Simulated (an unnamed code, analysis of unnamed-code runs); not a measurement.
# Charge state 0 of V_O in Al2O3 (R-3c), part 2 of 2

Aim: the structure, spin and electronic states of V_O in Al2O3 (R-3c) with charge 0. The model is a cell of 80 host atoms with 1 O taken out.

unnamed code; plane-wave PAW DFT, PBE; relaxation and single points of a defect supercell.

So far: The structure; Relaxing the atoms, PBE.

**3. Single point on the relaxed structure**

Level of this step: plane-wave PAW DFT, PBE; single point of a neutral defect supercell on the structure relaxed with PBE; PAW set soft_1 (unnamed code).

This run also reports how far each state near the gap is spread.

q0.point/input.yaml reads:

```yaml
crystal:
  checkpoint: "../q0.relax_smeared.run"
  host: checkpoint
basis:
  ecutwfc: 420
  xc_grid: 2
hamiltonian:
  xc: pbe
  pseudopotentials: { kind: paw, paw: { folder: soft_1 } }
kpoints:
  mp_grid: { grid: [1, 1, 1] }
scf:
  occupations: { method: fermi_dirac, width: 0.01 }
  max_iter: 60
output:
  forces: true
  eigenvalues: true
  charged_corrections:
    epsilon: [3.29, 3.29, 3.26]
    static_epsilon: [9.66, 9.66, 11.75]
    defect_position: [0.625, 0.278075, 0.471925]
  eigenstates: { localisation: true }
  populations: true
  band_densities: [{ bands: [v1, v1] }, { bands: [c1, c1] }]
  write_density: true
  write_potential: true
  volumetric_format: npy
checkpoint:
  read: "../q0.relax_smeared.run"
  write: "../q0.point.run"
  compress: false
  write_wavefunctions: false
  write_every: 100000
```

Run with:

```bash
$ dft run input.yaml --threads 4 --pin off --max-ram 11304MiB --backend cpu --events-out ev --progress --plain --runs-dir out
```

Numbers of over 12 decimals in the logs are rounded to 6 here.

What it wrote:

```text
[...]
crystal.checkpoint: the structure is that of <dir>, a `relax` run, at its step 6: its result, under pbe at a charge of 0 e; 79 atoms read, 0 with a starting moment; crystal.structure_sha256 for this input is
[...]
Crystal: 79 atoms, lattice volume = 700.532 Å³
Basis set: ecut = 420 eV, 13721 PW (Γ), exchange–correlation on 144×144×144 points (8 copies of the dense FFT grid, shifted against one another)
Bands: 268, of which v1, the nominal top of the filled ones, is band 189 counted from 1 (188 counted from 0)
Symmetry: 1 space group operations
[...]
k-points: 1
[...]
SCF iter   1: F=—  HF=-43985.313217 eV  |F-HF|=—  |Δ(HF+E_count)|=         —  Δρ=2.76e-6  dr2=4.64e-8  ethr=3.88e-11  ⟨swp⟩=4.0  Hψ=634  notcnv=0
[...]
SCF iter   2: F=-43985.313217 eV  HF=-43985.313217 eV  |F-HF|=2.84e-9  |Δ(HF+E_count)|=  9.46e-11  Δρ=1.24e-6  dr2=1.13e-8  ethr=1.23e-11  ⟨swp⟩=7.0  Hψ=1254  notcnv=0
SCF 1 converged in 2 iterations: F = -43985.313217 eV  dr2 = 1.13e-8
[...]
SCF converged after 2 iterations
Free energy (F): -43985.313217 eV
[...]
Internal energy: -43985.313217 eV  (E = F + TS)
E sigma→0 (E₀):  -43985.313217 eV
Fermi energy:    11.418246 eV
[...]
--- Forces (eV/Å), atoms counted from 1 ---
  atom   1  Al    -0.00087398     0.00083517     0.00014364
  atom   2  Al     0.00046214     0.00028594    -0.00046376
  [... 13 atoms left out ...]
  atom  16  O      0.00151169     0.00434048    -0.00088971
  [... 1 atom left out ...]
  atom  18  O      0.00144497    -0.00104764     0.00228073
  [... 22 atoms left out ...]
  atom  41  Al    -0.00035582    -0.00189350    -0.00017878
  [... 3 atoms left out ...]
  atom  45  O     -0.00061798    -0.00060558     0.00136742
  [... 6 atoms left out ...]
  atom  52  Al     0.00015856     0.00021893    -0.00092052
  atom  53  Al    -0.00003623     0.00102393     0.00062081
  [... 2 atoms left out ...]
  atom  56  O      0.00073301    -0.00013453    -0.00131031
  atom  57  O      0.00090129    -0.00126334    -0.00069938
  [... 21 atoms left out ...]
  atom  79  O     -0.00388016    -0.00022813     0.00054261
  max |Σ_I F_I| component: 5.25e-6 eV/Å
--- Band table (eV) ---
[...]
--- Löwdin populations: 79 sites ---
  site symbol       q [e]
     0     Al      1.7298
     1     Al      1.9751
  [... 13 atoms left out ...]
    15      O      6.7867
  [... 1 atom left out ...]
    17      O      6.7869
  [... 22 atoms left out ...]
    40     Al      1.9748
  [... 3 atoms left out ...]
    44      O      6.7904
  [... 6 atoms left out ...]
    51     Al      1.8452
    52     Al      1.8451
  [... 2 atoms left out ...]
    55      O      6.7904
    56      O      6.7869
  [... 21 atoms left out ...]
    78      O      6.7866
  spilling = 0.007670 (of n_electrons = 378.000000)
--- Band densities, each state counted as filled ---
  window                                       electrons  max residual (eV)  cut levels
  bands: [v1, v1]                               2.000000             2.3e-9           0
  bands: [c1, c1]                               2.000000             2.2e-5           0
```

Wall time 3.8 s (4 threads of Arm Neoverse V2, shared host); peak memory 0.86 GiB; 14 s of CPU time.

States next to the filling edge at the first k-point, on the run's own zero (eigenstates.tsv). The participation number counts the atoms that a state is spread over, of 79; bands count from 0.

```csv
spin,band,energy (eV),occupation,participation,largest share on,share
both,183,6.993,2.00,29.5,O19,0.07
both,184,7.011,2.00,32.4,O25,0.07
both,185,7.150,2.00,45.3,O9,0.04
both,186,7.177,2.00,48.0,O38,0.03
both,187,7.200,2.00,44.1,O25,0.04
both,188,9.477,2.00,9.5,Al2,0.20
both,189,13.359,0.00,78.0,O39,0.02
both,190,14.179,0.00,9.7,Al41,0.19
both,191,14.352,0.00,11.8,Al2,0.13
both,192,14.798,0.00,17.7,Al2,0.11
both,193,15.681,0.00,62.8,O19,0.02
```

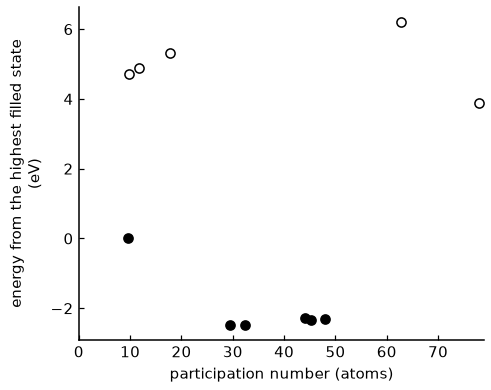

States next to the filling edge at the first k-point: energy against spread. Filled marks are occupied, open marks empty.

Under PBE at the zone centre alone, the highest filled state is spread over 10 of 79 atoms, and the lowest empty one, 3.88 eV above it, is spread over 78 of 79 atoms.

Löwdin populations of the atoms near the centre, and their excess over far atoms of the same element, which can also hold differences between inequivalent host sites (the log counts sites from 0):

```csv
atom,distance from the centre (Å),electrons,excess
Al2,1.78,1.975,0.248
Al41,1.79,1.975,0.247
Al52,2.00,1.845,0.118
Al53,2.01,1.845,0.118
O16,2.53,6.787,-0.002
O79,2.53,6.787,-0.002
O18,2.63,6.787,-0.002
O57,2.65,6.787,-0.002
```

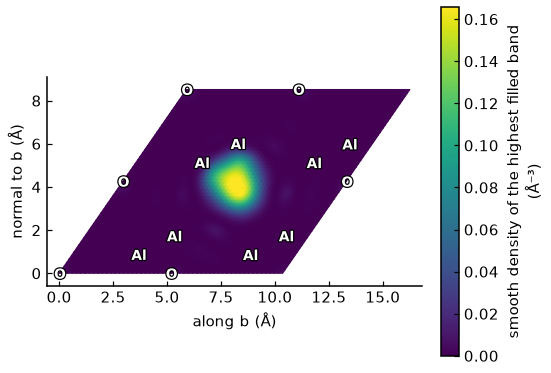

Smooth density of the highest filled band in the bc plane at fractional x = 0.625, through the centre, with atoms of Al and O within 0.45 Å of it.

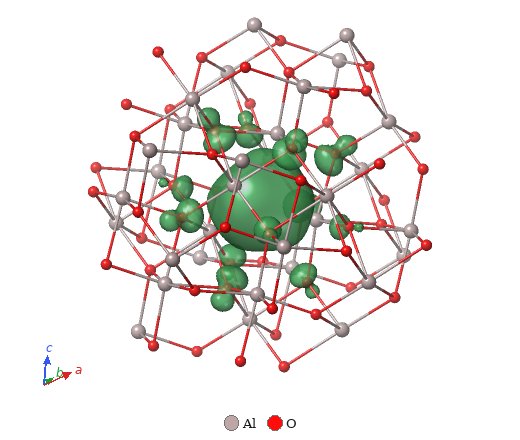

Surface of smooth density of the highest filled band = 0.027 Å⁻³, which holds about 70 % of the integral of its size. Atoms within 5.5 Å of the centre are drawn.

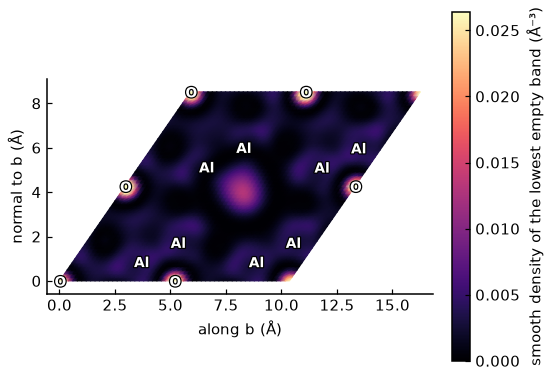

Smooth density of the lowest empty band in the bc plane at fractional x = 0.625, through the centre, with atoms of Al and O within 0.45 Å of it.

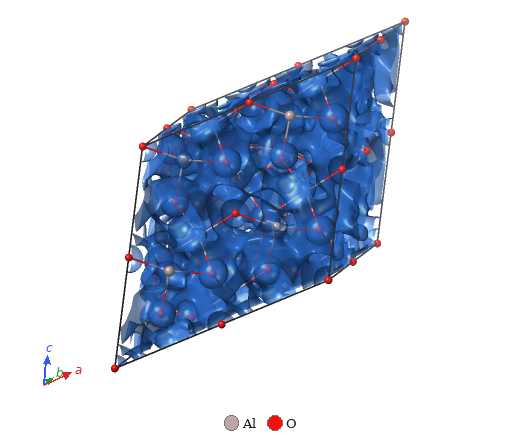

Surface of smooth density of the lowest empty band = 0.0029 Å⁻³, which holds about 70 % of the integral of its size. Bonds to atoms that aren't drawn are left out.

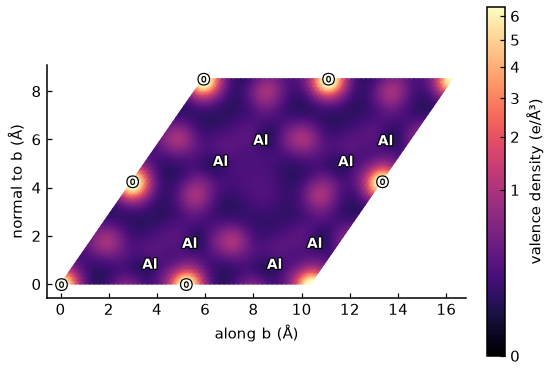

Valence density in the bc plane at fractional x = 0.625, through the centre, with atoms of Al and O within 0.45 Å of it. It is the smooth field of the valence electrons, not physical close to the nuclei. The colour scale is stretched toward low values.

From the caveats of place-levels on the PBE run of this state at the zone centre alone, each cut to its opening words:

- charge 0: its only k-point is the zone centre, where a defect's energies can be off by tenths of an eV or more

**4. Results**

- charge: 0
- total moment: none, the run has no spin polarisation
- energy gained in the first finished relaxation of this state as set up: 1.71 eV, from the randomly displaced start
- largest displacement from the ideal sites: 0.09 Å
- atoms nearest to the centre: Al 1.78, Al 1.79, Al 2.00, Al 2.01, O 2.53, O 2.53 Å
- highest filled state at the first k-point: spread over 10 of 79 atoms
- lowest empty state at the first k-point: 3.88 eV above it, spread over 78 of 79 atoms

In words: At charge 0 the cell relaxes by 1.71 eV from its start (a figure that depends in part on that start) in its first finished relaxation; after the last one (PBE) atoms stand up to 0.09 Å from the ideal sites; at the first k-point the highest filled state is spread over 10 of 79 atoms and the lowest empty one lies 3.88 eV above it. place-levels (PBE) holds charge 0 at 0 μB, and puts (+1/0) at 2.73 eV above the valence top, with a gap of 5.85 eV. The energy fell by 1.713 eV from the randomly displaced start; against the sites as typed, Al2 ends farthest off, by 0.09 Å, once the mean shift is taken out. Keep in mind: sampling at the zone centre alone can move energies of charged and open-shell states by tenths of an eV or more in cells of this size; PBE makes the gap too small and tends to spread out bound carriers.

[Logs are printed without paths, hosts, clocks, repeated set-up lines and the standing remarks that a program may print on its own settings, such as how far it seeks lower states.]

[Hosts, paths, dates, database ids (printed as entryN), source tags and the programs' standing remarks are cut or masked in the printed files.]

[A defect's name tells the site on which it was built; relaxed atoms can leave that site.]

[For some hosts the program warned that the k-mesh of the response run may be too coarse for force constants and the static dielectric constant; such warnings are not shown here.]
